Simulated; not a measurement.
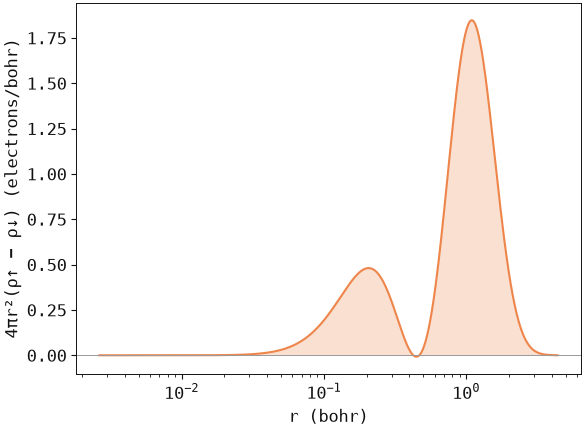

System: the K³⁺ ion, configuration [Ne] 3s2 3p4 (high spin). All numbers are computed, not measured: scalar-relativistic Kohn-Sham, LDA (Slater exchange, VWN5 correlation), spin-polarised, spherical densities, point nucleus (the in-house radial solver).

The plot shows the radial spin density.

Question: What does the plot show?

Answer: The curve integrates to 2 unpaired electrons, held by 3p (+2). Its largest value, 1.85 electrons/bohr, lies near r = 1.1 bohr. Regions of the opposite sign are negligible.

The run behind this took 0.1 s on one thread (processor not recorded).
